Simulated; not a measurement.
# SiC (F-43m): SCF with some post-processing in Python

The task is an SCF with some post-processing, for SiC (F-43m).

Computed with an electronic-structure code through its Python package. Level of theory: DFT r2SCAN, plane waves, PAW.

**Measured values to compare with.**

From “Insight into the structural, elastic and electronic properties of a new orthorhombic 6O-SiC polytype”, 2020, pmc:7200658, for a bulk crystal of SiC: band gap 2.4 eV (indirect).

The runs below are set against these values where they give the same quantity.

**1. The system**

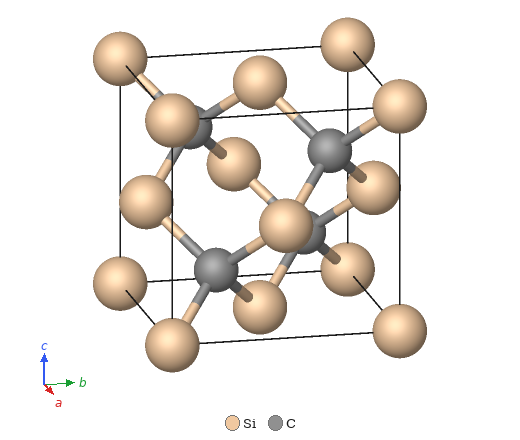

The structure that the script starts from, seen slightly off an axis (silicon light orange, carbon grey). The cell is the conventional one. Atoms on cell faces are repeated.

The script holds or builds the structure itself.

**2. The code**

sic.py reads:

```python
from collections import Counter
import logging
import sys

import dft as az
from ase.data import atomic_numbers
import numpy as np
from pymatgen.core import Structure
import spglib

logging.basicConfig(stream=sys.stdout, format="%(levelname)s %(message)s")
logger = logging.getLogger("dft_job")
logger.setLevel(logging.INFO)

lattice = az.Lattice.of(
    (0.0, 2.179, 2.179),
    (2.179, 0.0, 2.179),
    (2.179, 2.179, 0.0),
)
sites = [
    ("Si", (0.0, 0.0, 0.0)),
    ("C", (0.25, 0.25, 0.25)),
]
xtal = az.Crystal(lattice=lattice)
for symbol, position in sites:
    xtal = xtal.atom(symbol, position)

job = xtal.calculation()
job = job.pseudopotentials("paw").basis(530)
job = job.functional(az.Functional.R2SCAN)
job = job.occupations("fixed").kpoints(8, center="gamma")
job = job.stress()
job = job.density_of_states(energy_step=0.05, method="smearing", broadening_width=0.2, projected=True)
outcome = job.run(threads=1, backend="cpu")
report = outcome.report

energy = report["free_energy_ev"]
logger.info("F of the SiC cell: {:.6f} eV = {:.6f} Ry = {:.6f} Ha".format(energy, energy / 13.605693, energy / 27.211386))
logger.info("Fermi level {:.4f} eV, {} k-points, {} symmetry operations".format(report["fermi_energy_ev"], report["n_kpoints"], report["n_symmetry_ops"]))

spg_cell = (outcome.lattice.cell_ang, [s.position_frac for s in outcome.lattice.sites], [atomic_numbers[s.symbol] for s in outcome.lattice.sites])
found = spglib.get_symmetry_dataset(spg_cell, symprec=1e-3)
print(found.international, found.number, "point group", found.pointgroup)
for site, letter, group in zip(outcome.lattice.sites, found.wyckoffs, found.site_symmetry_symbols):
    logger.info(f"  {site.symbol:2s} Wyckoff {letter}  site symmetry {group}")

final = Structure(outcome.lattice.cell_ang, [s.symbol for s in outcome.lattice.sites], [s.position_frac for s in outcome.lattice.sites])
for index, site in enumerate(final):
    near = final.get_neighbors(site, 4.5)
    edge = 1.15 * min(n.nn_distance for n in near)
    shell = Counter((round(n.nn_distance, 2), n.specie.symbol) for n in near if n.nn_distance < edge)
    print(f"{index:2d} {site.specie.symbol:2s}", ", ".join(f"{count} {symbol} at {d:.2f}" for (d, symbol), count in sorted(shell.items())))

principal = np.linalg.eigvalsh(np.array(report["stress_gpa"]))
mises = np.sqrt(0.5 * sum((principal[i] - principal[i - 1]) ** 2 for i in range(3)))
print("principal stresses (GPa, compression positive):", np.round(principal, 3))
logger.info(f"mean {principal.mean():.3f} GPa, von Mises {mises:.3f} GPa, PV = {principal.mean() * report['setup']['cell_volume_ang3'] / 160.21766:.4f} eV")

dos = outcome.density_of_states()
energy = np.asarray(dos.energies_ev) - dos.fermi_ev
projected = outcome.projected_density_of_states()
step = energy[1] - energy[0]
for index, site in enumerate(projected.sites):
    for shell in site.shells:
        curve = sum(np.sum(part.g_bin_mean_per_ev, axis=0) for part in shell.curves)
        logger.info(f"site {index} {site.species:2s} {shell.label:3s} filled {curve[energy <= 0].sum() * step:7.3f}  at E_F {np.interp(0, energy, curve):7.3f} /eV")
```

**3. What the engine is handed**

The package turns the script's settings into the engine's input:

```yaml
crystal:
  lattice:
    - [0.0, 2.179, 2.179]
    - [2.179, 0.0, 2.179]
    - [2.179, 2.179, 0.0]
  atoms:
    - { symbol: Si, position: [0.0, 0.0, 0.0] }
    - { symbol: C, position: [0.25, 0.25, 0.25] }
basis:
  ecutwfc: 530.0
kpoints:
  mp_grid:
    grid: [8, 8, 8]
    shift: [0.0, 0.0, 0.0]
hamiltonian:
  xc: r2scan
  pseudopotentials:
    kind: paw
scf:
  occupations:
    method: fixed
output:
  dos:
    de: 0.05
    method:
      smearing:
        sigma: 0.2
    projected: true
  stress: true
```

**4. Running it**

Started as:

```console
$ python sic.py
```

What it wrote:

```text
INFO F of the SiC cell: -891.333308 eV = -65.511790 Ry = -32.755895 Ha
INFO Fermi level 9.3621 eV, 29 k-points, 24 symmetry operations
F-43m 216 point group -43m
INFO   Si Wyckoff a  site symmetry -43m
INFO   C  Wyckoff d  site symmetry -43m
 0 Si 4 C at 1.89
 1 C  4 Si at 1.89
principal stresses (GPa, compression positive): [-0.26 -0.26 -0.26]
INFO mean -0.260 GPa, von Mises 0.000 GPa, PV = -0.0336 eV
INFO site 0 Si 3S  filled   0.888  at E_F   0.000 /eV
INFO site 0 Si 3P  filled   2.009  at E_F   0.012 /eV
INFO site 1 C  2S  filled   1.169  at E_F   0.000 /eV
INFO site 1 C  2P  filled   3.836  at E_F   0.141 /eV
```

Wall time 2.8 s (1 thread of AMD EPYC 7R43 (Zen 3), shared host); peak memory 0.43 GiB.

**5. The run's own record**

The report of the run holds:

```csv
item,value
SCF cycles in all,7
k-points solved,29
plane waves,537
bands,8
valence electrons,8
free energy (eV),-891.33331
Fermi level (eV),9.362
"lowest empty less highest filled level on the mesh, by band count (eV)",1.713
pressure (GPa; positive when compressed),-0.26
```

**6. The density of states that the run wrote**

From dos.tsv among the run's results, states per cell in windows of 2 eV from the Fermi level (on a coarse mesh the curve is spiky, and it ends where the bands solved end):

```csv
from,to,states
-10,-8,0.20
-8,-6,1.26
-6,-4,1.13
-4,-2,2.00
-2,0,1.39
0,2,0.03
2,4,0.28
4,6,1.23
6,8,1.29
```

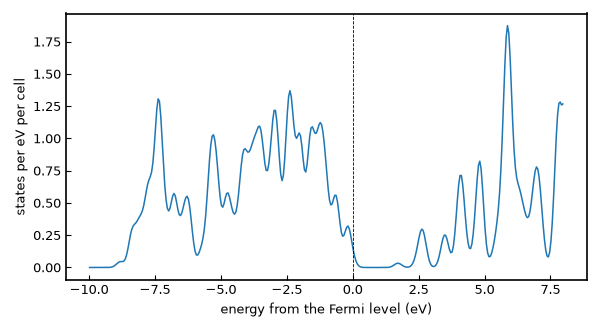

Density of states.

**7. What came out**

| quantity | value |
| --- | --- |
| free energy | -891.3333 eV (-445.6667 eV/atom) |
| gap on the mesh | 1.71 eV |
| pressure | -0.26 GPa |

In words: On the mesh the gap is 1.71 eV; the true edges may lie between its points. Measured gap of SiC: 2.4 eV (indirect; quoted in “Insight into the structural, elastic and electronic properties of a new orthorhombic 6O-SiC polytype”, 2020, pmc:7200658). This calculation gives 1.71 eV (-28.6 %). 2 values of this kind are on record in papers (2.39 to 2.4 eV); this one was drawn at random among those near their median. Semilocal functionals underestimate gaps, which is the main cause of such a shortfall; excitons and temperature, left out, lower measured gaps and so can't explain it. The pressure is near zero, so the volume is close to this level's equilibrium. What to keep in mind:
- Under fixed occupations the level called the Fermi level is the highest filled one on the SCF mesh; off the mesh a filled band can lie a little above it.
- The zero of the levels is a convention of the potentials, so an absolute Fermi energy is no work function.
- Projections exist only for the shells that the potentials hold, and samples at single energies can miss narrow peaks.
- The crystal has a gap of about 1.71 eV on the mesh; density of states inside it is the tail of the broadening.
- The computed bands are complete only to about 7.8 eV above the Fermi level; beyond that the density of states is undercounted.
